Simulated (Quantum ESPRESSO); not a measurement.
# Be₄B seen along its three axes

Be₄B in the tetragonal space group P4/nmm, with a = 3.306 Å and c = 6.890 Å. This is the relaxed structure, by LDA in Quantum ESPRESSO.

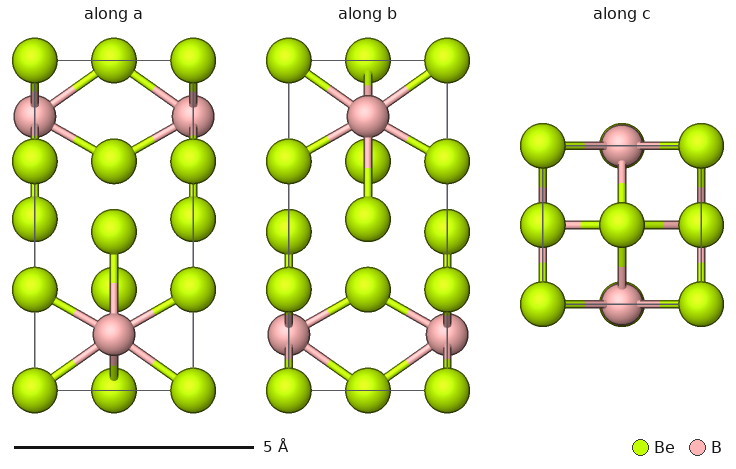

Down c the outline of the cell is a square, 3.31 Å on a side. The other two views show the cell's height c = 6.89 Å.

Atoms that lie behind one another merge in such a view: the 28 balls drawn show at 18 places down a, 18 places down b and 9 places down c.

Measured cost: 4.2 min on 4 MPI ranks of Arm Neoverse N1, shared host (Quantum ESPRESSO's pw.x, cell relaxation, LDA, Be4B, 10 atoms, k-mesh 8×8×4, cutoff 612.3 eV).

[This study's Quantum ESPRESSO runs used version 7.5.]
